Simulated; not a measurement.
# Electron bands of MoTe₂, by element

Two layers of MoTe₂; a = 3.518 Å in the plane. Calculated with the PBE functional and spin–orbit coupling (a plane-wave cutoff of 300 eV and 12 × 12 × 1 k-points). The size of the dots shows how much of each state lies on each element, as shares of the weight projected on atoms.

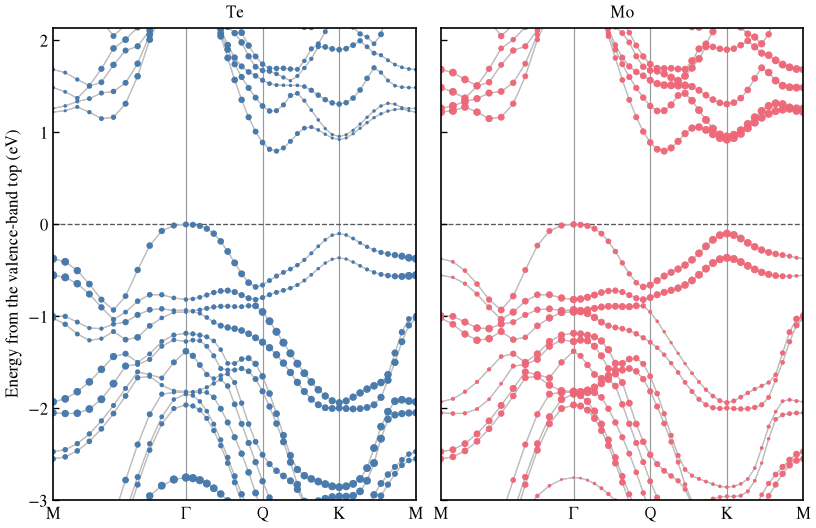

At the valence-band top, at Γ, 53 % of the weight lies on Mo and 47 % on Te. At the conduction-band bottom, between Q and K (about 18 % of the way from Q), 66 % of the weight lies on Mo and 34 % on Te. On the lines shown, the highest filled state is at Γ, the lowest empty one between Q and K (about 18 % of the way from Q). That makes an indirect gap of 0.80 eV. Vertical transitions start at 1.02 eV, at K. Gaps from PBE tend to fall short of measured ones, often by a third or more.

Cost of the run (SCF, fields at the nuclei and bands, PBE+D3(BJ), spin-orbit, Te2Mo, 6 atoms, k-mesh 12×12×1, cutoff 300 eV): 1.8 min of wall time on 4 threads of Arm Neoverse V2, shared host.
